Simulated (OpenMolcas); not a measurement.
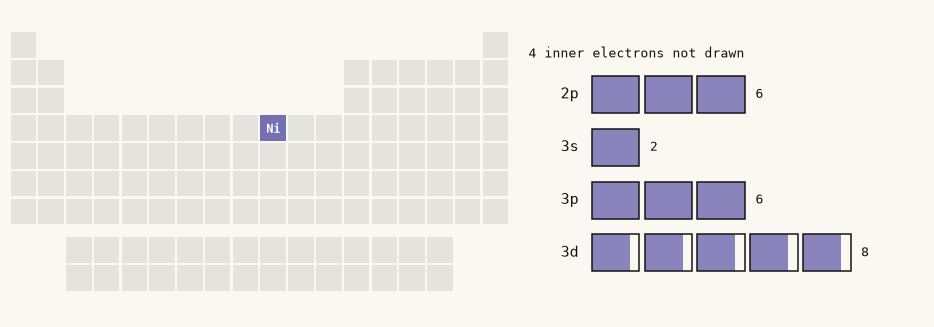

Left, the place of nickel in the periodic table; right, the outer shells of the leading configuration of the lowest level: a box for each of the 2l + 1 orbitals, shaded by the share of the shell that is filled, with the electron count at the right.

Multiconfigurational calculation for Ni²⁺

Ni²⁺, among 4 point charges of −1.5 e at 1.92 Å, tetrahedron (Td), whose field is part of the energies. Computed at this level: state-averaged CASSCF, active space 8 electrons in the shell 3d, basis ANO-RCC-VDZP, DKH2 scalar Hamiltonian, spin-orbit coupling by RASSI with atomic mean-field integrals (OpenMolcas).

**Results in brief**

```tsv
quantity	value
outcome	converged
energy of the lowest spin-free term	−1521.50367 hartree
energy of the lowest spin-orbit level	−1521.50844 hartree
largest spread among components of a term	0.0 cm⁻¹
hardware	1 CPU thread, shared host
wall time	4.3 s
```

**Notes**

Without dynamic correlation the splittings between terms come out too large, often by 20 to 50 %. To bear in mind: point charges lack covalency, field too small at true ligand charges.

**Input**
```
&GATEWAY
Coord
1

Ni 0.0 0.0 0.0
Basis=ANO-RCC-VDZP
Group=NoSym
NoMove
AngMom=0.0 0.0 0.0
AMFI
XField
4 Angstrom 0
1.108513 1.108513 1.108513 -1.500000
1.108513 -1.108513 -1.108513 -1.500000
-1.108513 1.108513 -1.108513 -1.500000
-1.108513 -1.108513 1.108513 -1.500000
&SEWARD
&RASSCF
FileOrb=start.orb
Symmetry=1
Spin=3
nActEl=8 0 0
Inactive=9
Ras2=5
CIRoot=10 10 1
SDav=10
CIMx=300
Iter=120 100
PrWF=0.3
OrbListing=Nothing
MaxOrb=0
>>> COPY $Project.JobIph JOB001
&RASSCF
FileOrb=start.orb
Symmetry=1
Spin=1
nActEl=8 0 0
Inactive=9
Ras2=5
CIRoot=15 15 1
SDav=15
CIMx=300
Iter=120 100
PrWF=0.3
OrbListing=Nothing
MaxOrb=0
>>> COPY $Project.JobIph JOB002
&RASSI
NrOfJobIphs=2 10 15
1 2 3 4 5 6 7 8 9 10
1 2 3 4 5 6 7 8 9 10 11 12 13 14 15
IphNames
JOB001
JOB002
EJob
SpinOrbit
DIPRint=1.0
SOCoupling=1000.0
Subsets=2
Property=9
'ANGMOM' 1 'ANGMOM' 2 'ANGMOM' 3 'MLTPL  1' 1 'MLTPL  1' 2 'MLTPL  1' 3
'AMFI' 1 'AMFI' 2 'AMFI' 3
SOProperty=3
'ANGMOM' 1 'ANGMOM' 2 'ANGMOM' 3
```

The file start.orb holds starting orbitals from an earlier step. A driver script formed the levels outside the program, from RASSI's spin-orbit matrix and the active-space energies, averaged over the components of each term or state.

Command:
```bash
OMP_NUM_THREADS=1 MOLCAS_MEM=1689 MOLCAS_PROJECT=a pymolcas a.inp > a.log  # once for each step of the input, in one work folder
```

**Log (extracts)**
```
--- SEWARD ---
Basis set label: NI.ANO-RCC...5S4P2D1F.

      Electronic valence basis set:
      ------------------
      Associated Effective Charge  28.000000 au
      Associated Actual Charge     28.000000 au
      Nuclear Model: Point charge

      Shell  nPrim  nBasis  Cartesian Spherical Contaminant
         s      21       5        X
         p      15       4        X
         d      10       2                 X
         f       6       1                 X
                  Relativistic Douglas-Kroll-Hess integrals:
                    - DKH order of Hamiltonian: 2
                    - DKH order of Properties : 0
                  Atomic mean-field integrals
--- RASSCF ---
Wave function specifications:
      -----------------------------

      Number of closed shell electrons          18
      Number of electrons in active shells       8
      Max number of holes in RAS1 space          0
      Max nr of electrons in RAS3 space          0
      Number of inactive orbitals                9
      Number of active orbitals                  5
      Number of secondary orbitals              20
      Spin quantum number                      1.0
      State symmetry                             1
Orbital specifications:
      -----------------------

      Symmetry species                           1
                                                 a
      Frozen orbitals                            0
      Inactive orbitals                          9
      Active orbitals                            5
      RAS1 orbitals                              0
      RAS2 orbitals                              5
      RAS3 orbitals                              0
      Secondary orbitals                        20
      Deleted orbitals                           0
      Number of basis functions                 34
      Number of CSFs                            10
      Number of root(s) required                10
      Iter CI   SX   CI       RASSCF       Energy    max ROT     max BLB   max BLB  Level Ln srch  Step   QN
          iter iter root      energy       change     param      element    value   shift minimum  type update
 Nr of preliminary CI iterations:   1
      Total energies have been shifted. Add                -1000.00 au
        1   1    7    0  -521.38944354    0.00E+00  -8.60E-02   11  24 1  3.12E-01*  0.00   0.00    SX    NO
        2   1    7    0  -521.41660712   -2.72E-02* -6.61E-02    9  22 1  2.84E-01*  0.21   0.00    SX    NO
        3   1    7    0  -521.43511473   -1.85E-02* -5.90E-02    7  20 1 -2.24E-01*  0.00   0.00    SX    NO
        4   1    7    0  -521.43894541   -3.83E-03* -5.40E-02    8  21 1  2.07E-01*  0.17   0.00    SX    NO
        5   1    7    0  -521.44701328   -8.07E-03* -2.24E-02    9  22 1 -1.87E-01*  0.00   0.54    LS   YES
        6   1    7    0  -521.47310387   -2.61E-02*  2.59E-03    9  22 1 -2.18E-02*  0.04   1.12    QN   YES
        7   1    6    0  -521.47341285   -3.09E-04* -6.00E-04   10  19 1  8.47E-04*  0.05   0.99    QN   YES
        8   1    5    0  -521.47341530   -2.45E-06* -2.66E-04   11  17 1  2.69E-04*  0.05   1.44    LS   YES
        9   1    5    0  -521.47341556   -2.56E-07* -2.91E-05   12  25 1  1.25E-04*  0.05   1.00    QN   YES
       10   1    4    0  -521.47341558   -1.77E-08* -7.17E-06    8  21 1  2.23E-05   0.05   1.19    QN   YES
       11   1    3    0  -521.47341558   -6.66E-10  -5.84E-07   10  23 1 -1.83E-06   0.05   1.03    QN   YES
      Convergence after 11 iterations
       12   1    3    0  -521.47341558   -3.64E-12  -5.84E-07   11  24 1 -4.21E-07   0.05   1.03    QN   YES
      Natural orbitals and occupation numbers for root  1
      sym 1:   1.931937   1.068063   1.931937   1.068063   2.000000
      Natural orbitals and occupation numbers for root  2
      sym 1:   1.927941   1.072059   2.000000   1.072059   1.927941
      Natural orbitals and occupation numbers for root  3
      sym 1:   1.116631   1.116631   2.000000   1.883369   1.883369
::    RASSCF root number  1 Total energy:  -1521.50367123
::    RASSCF root number  2 Total energy:  -1521.50367123
::    RASSCF root number  3 Total energy:  -1521.50367123
::    RASSCF root number  4 Total energy:  -1521.49849876
::    RASSCF root number  5 Total energy:  -1521.49849876
::    RASSCF root number  6 Total energy:  -1521.49849876
::    RASSCF root number  7 Total energy:  -1521.49213848
::    RASSCF root number  8 Total energy:  -1521.41183577
::    RASSCF root number  9 Total energy:  -1521.41183577
::    RASSCF root number 10 Total energy:  -1521.41183577
--- RASSCF ---
Wave function specifications:
      -----------------------------

      Number of closed shell electrons          18
      Number of electrons in active shells       8
      Max number of holes in RAS1 space          0
      Max nr of electrons in RAS3 space          0
      Number of inactive orbitals                9
      Number of active orbitals                  5
      Number of secondary orbitals              20
      Spin quantum number                      0.0
      State symmetry                             1
Orbital specifications:
      -----------------------

      Symmetry species                           1
                                                 a
      Frozen orbitals                            0
      Inactive orbitals                          9
      Active orbitals                            5
      RAS1 orbitals                              0
      RAS2 orbitals                              5
      RAS3 orbitals                              0
      Secondary orbitals                        20
      Deleted orbitals                           0
      Number of basis functions                 34
      Number of CSFs                            15
      Number of root(s) required                15
      Iter CI   SX   CI       RASSCF       Energy    max ROT     max BLB   max BLB  Level Ln srch  Step   QN
          iter iter root      energy       change     param      element    value   shift minimum  type update
 Nr of preliminary CI iterations:   1
      Total energies have been shifted. Add                -1000.00 au
        1   1    5    0  -521.38893544    0.00E+00   3.46E-03   14  27 1 -1.13E-02*  0.05   0.00    SX    NO
        2   1    6    0  -521.38898563   -5.02E-05*  2.75E-03    8  22 1 -1.18E-02*  0.04   0.00    SX    NO
        3   1    6    0  -521.38898490    7.35E-07*  2.88E-03    8  22 1  1.00E-02*  0.05   0.00    SX    NO
        4   1    6    0  -521.38898393    9.73E-07* -2.90E-03    8  22 1 -1.04E-02*  0.04   0.00    SX    NO
        5   1    6    0  -521.38898150    2.43E-06*  2.03E-03    8  22 1  1.05E-02*  0.05   0.50    SX   YES
        6   1    6    0  -521.38905832   -7.68E-05* -5.70E-04    8  22 1 -4.11E-03*  0.04   0.72    QN   YES
        7   1    4    0  -521.38907211   -1.38E-05* -2.28E-06   10  23 1 -4.42E-06   0.04   1.00    QN   YES
        8   1    3    0  -521.38907211   -7.19E-11   9.36E-07    8  22 1 -1.17E-06   0.04   1.37    QN   YES
      Convergence after  8 iterations
        9   1    3    0  -521.38907211   -5.00E-12   9.36E-07   14  27 1  2.23E-07   0.04   1.37    QN   YES
      Natural orbitals and occupation numbers for root  1
      sym 1:   1.416048   1.365338   1.532430   1.989974   1.696210
      Natural orbitals and occupation numbers for root  2
      sym 1:   1.376381   1.398920   1.576005   1.997902   1.650792
      Natural orbitals and occupation numbers for root  3
      sym 1:   1.584889   1.429761   1.478505   1.507447   1.999398
::    RASSCF root number  1 Total energy:  -1521.42887476
::    RASSCF root number  2 Total energy:  -1521.42887476
::    RASSCF root number  3 Total energy:  -1521.42887476
::    RASSCF root number  4 Total energy:  -1521.42635437
::    RASSCF root number  5 Total energy:  -1521.42635437
::    RASSCF root number  6 Total energy:  -1521.38839229
::    RASSCF root number  7 Total energy:  -1521.38839229
::    RASSCF root number  8 Total energy:  -1521.38839229
::    RASSCF root number  9 Total energy:  -1521.38537101
::    RASSCF root number 10 Total energy:  -1521.38537101
::    RASSCF root number 11 Total energy:  -1521.38537101
::    RASSCF root number 12 Total energy:  -1521.38534869
::    RASSCF root number 13 Total energy:  -1521.38534869
::    RASSCF root number 14 Total energy:  -1521.38428384
::    RASSCF root number 15 Total energy:  -1521.22047755
--- RASSI ---
SPIN-FREE ENERGIES:
  (Shifted by EMIN (a.u.) =      -1521.5036712302)

 SF State       Relative EMIN(au)   Rel lowest level(eV)    D:o, cm**(-1)      L_eff

     1             0.0000000000        0.0000000000              0.0000         3.0
     2             0.0000000000        0.0000000000              0.0000         3.0
     3             0.0000000000        0.0000000000              0.0000         3.0
     4             0.0051724706        0.1407500947           1135.2261         3.0
     5             0.0051724706        0.1407500947           1135.2261         3.0
     6             0.0051724706        0.1407500947           1135.2261         3.0
     7             0.0115327538        0.3138222177           2531.1469         3.0
    11             0.0747964687        2.0353156007          16415.9274         2.0
    12             0.0747964687        2.0353156007          16415.9274         2.0
    13             0.0747964687        2.0353156007          16415.9274         2.0
    14             0.0773168637        2.1038990405          16969.0902         2.1
    15             0.0773168637        2.1038990405          16969.0902         2.1
    10             0.0918354563        2.4989700729          20155.5529         1.0
     8             0.0918354563        2.4989700729          20155.5529         1.0
     9             0.0918354563        2.4989700729          20155.5529         1.0
    16             0.1152789443        3.1368998801          25300.8038         4.0
    17             0.1152789443        3.1368998801          25300.8038         4.0
    18             0.1152789443        3.1368998801          25300.8038         4.0
    19             0.1183002205        3.2191129928          25963.8973         4.0
    20             0.1183002205        3.2191129928          25963.8973         4.0
    21             0.1183002205        3.2191129928          25963.8973         4.0
    22             0.1183225356        3.2197202167          25968.7949         4.0
    23             0.1183225356        3.2197202167          25968.7949         4.0
    24             0.1193873942        3.2486964978          26202.5043         4.0
    25             0.2831936797        7.7060926018          62153.8285         0.0
     Dipole printing threshold changed to   1.00000000E+00

++ Dipole transition strengths (spin-free states):
   -----------------------------------------------
     for osc. strength at least  1.00000000E+00

  ( Max oscillator strength is only    1.3840944263408544E-006 )
--
Eigenvalues of complex Hamiltonian:
   -----------------------------------
  (Shifted by EMIN (a.u.) =      -1521.5036712302)

 SO State       Relative EMIN(au)   Rel lowest level(eV)    D:o, cm**(-1)     J-value

     1            -0.0047724879        0.0000000000              0.0000         3.2
     2            -0.0035818232        0.0323996382            261.3207         2.2
     3            -0.0035818232        0.0323996382            261.3207         3.4
     4            -0.0035818232        0.0323996382            261.3207         3.6
     5            -0.0020728583        0.0734606630            592.5002         3.3
     6            -0.0020728583        0.0734606630            592.5002         2.9
     7             0.0000634052        0.1315913551           1061.3559         2.8
     8             0.0000634052        0.1315913551           1061.3559         3.1
     9             0.0000634052        0.1315913552           1061.3559         2.8
    10             0.0054123404        0.2771432973           2235.3114         2.4
    11             0.0054123404        0.2771432973           2235.3114         2.5
    12             0.0054123404        0.2771432973           2235.3114         2.4
    13             0.0055424114        0.2806827095           2263.8587         2.9
    14             0.0055424114        0.2806827095           2263.8587         2.2
    15             0.0055424114        0.2806827095           2263.8587         2.2
    16             0.0067415779        0.3133136917           2527.0453         2.4
    17             0.0084052208        0.3585837217           2892.1728         1.9
    18             0.0084052208        0.3585837217           2892.1728         1.4
    19             0.0138942601        0.5079480893           4096.8776         2.0
    20             0.0138942601        0.5079480893           4096.8776         1.7
    21             0.0138942601        0.5079480893           4096.8776         2.0
    22             0.0739719886        2.1427463645          17282.4149         1.1
    23             0.0739719886        2.1427463645          17282.4149         1.8
    24             0.0739719886        2.1427463645          17282.4149         1.8
    25             0.0761468442        2.2019272018          17759.7406         1.1
    26             0.0761468442        2.2019272018          17759.7406         2.0
    27             0.0914732253        2.6189792777          21123.4924         1.1
    28             0.0914732253        2.6189792777          21123.4924         1.8
    29             0.0914732253        2.6189792777          21123.4924         1.8
    30             0.0917452085        2.6263803162          21183.1858         2.0
    31             0.0917452085        2.6263803162          21183.1858         1.0
    32             0.0933973987        2.6713387029          21545.7997         0.6
    33             0.0933973987        2.6713387029          21545.7997         1.0
    34             0.0933973987        2.6713387029          21545.7997         0.6
    35             0.0946485657        2.7053846920          21820.3991         0.0
    36             0.1153699815        3.2692431390          26368.2242         3.2
    37             0.1153699815        3.2692431390          26368.2242         3.0
    38             0.1153699815        3.2692431390          26368.2242         3.3
    39             0.1183810531        3.3511785726          27029.0780         3.7
    40             0.1183810531        3.3511785726          27029.0780         3.8
    41             0.1183810531        3.3511785726          27029.0780         1.7
Weights of the five most important spin-orbit-free states for each spin-orbit state.

 SO State  Total energy (au)           Spin-free states, spin, and weights
 -------------------------------------------------------------------------------------------------------
    1        -0.004772       1 1.0  0.3331    2 1.0  0.3331    3 1.0  0.3331   24 0.0  0.0006   10 1.0  0.0000
    2        -0.003582       3 1.0  0.4188    2 1.0  0.2395    1 1.0  0.2113    6 1.0  0.0626    5 1.0  0.0356
    3        -0.003582       3 1.0  0.3843    2 1.0  0.2439    1 1.0  0.2414    6 1.0  0.0559    4 1.0  0.0414
    4        -0.003582       1 1.0  0.4170    2 1.0  0.3862    3 1.0  0.0665    5 1.0  0.0617    4 1.0  0.0568
    5        -0.002073       3 1.0  0.3453    5 1.0  0.2060    4 1.0  0.1745    1 1.0  0.1500    2 1.0  0.1044
    6        -0.002073       2 1.0  0.2954    1 1.0  0.2498    6 1.0  0.2473    4 1.0  0.0918    5 1.0  0.0603
    7         0.000063       3 1.0  0.3126    2 1.0  0.2630    6 1.0  0.1521    5 1.0  0.1467    7 1.0  0.0520
    8         0.000063       3 1.0  0.2953    1 1.0  0.2875    6 1.0  0.1630    4 1.0  0.1492    7 1.0  0.0520
    9         0.000063       2 1.0  0.3198    1 1.0  0.2881    5 1.0  0.1655    4 1.0  0.1496    7 1.0  0.0520
   10         0.005412       7 1.0  0.2094    6 1.0  0.2089    5 1.0  0.2011    2 1.0  0.1840    3 1.0  0.1726
   11         0.005412       7 1.0  0.2094    6 1.0  0.2091    4 1.0  0.2011    1 1.0  0.1821    3 1.0  0.1748
   12         0.005412       7 1.0  0.2094    5 1.0  0.2091    4 1.0  0.2089    1 1.0  0.1745    2 1.0  0.1729
```

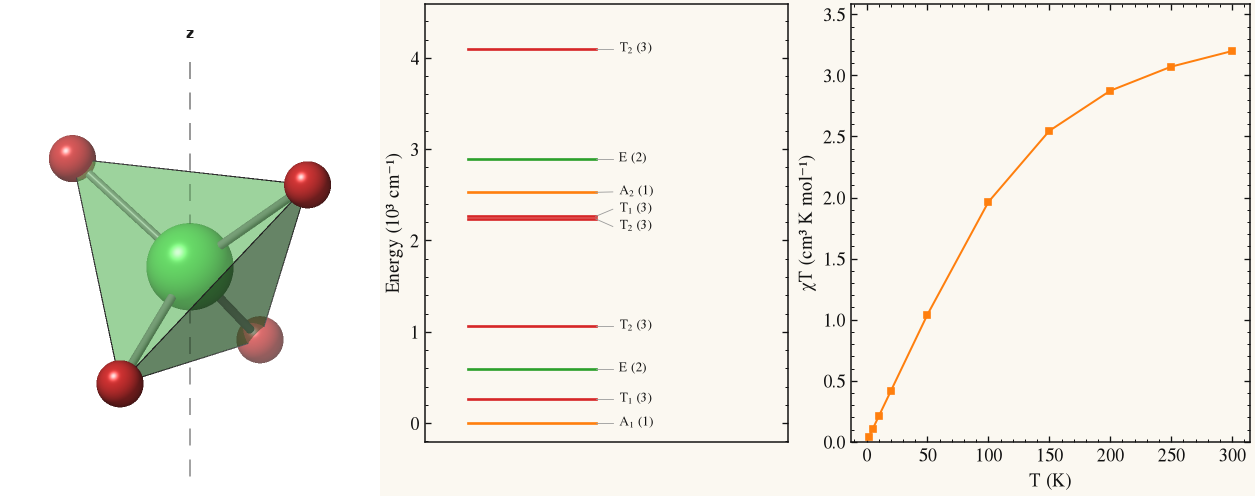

Ni²⁺ (3d⁸) among 4 point charges of −1.5 e at 1.92 Å, arranged as: tetrahedron (Td), with its levels and susceptibility. Labels give the representation in O, Td, D4 or D3 as the site allows (double group for half-integer spin) where it could be assigned and, in brackets, the degeneracy; spin-free states, where drawn, share the zero of the spin-orbit levels. Powder susceptibility by Van Vleck's formula. The ground level is A₁, non-degenerate, 100 % from states of spin multiplicity 3. The next level lies at 261 cm⁻¹ (T₁). χT is 0.0417 cm³ K mol⁻¹ at 2 K and 3.20 at 300 K, an effective moment of 5.06 μB.
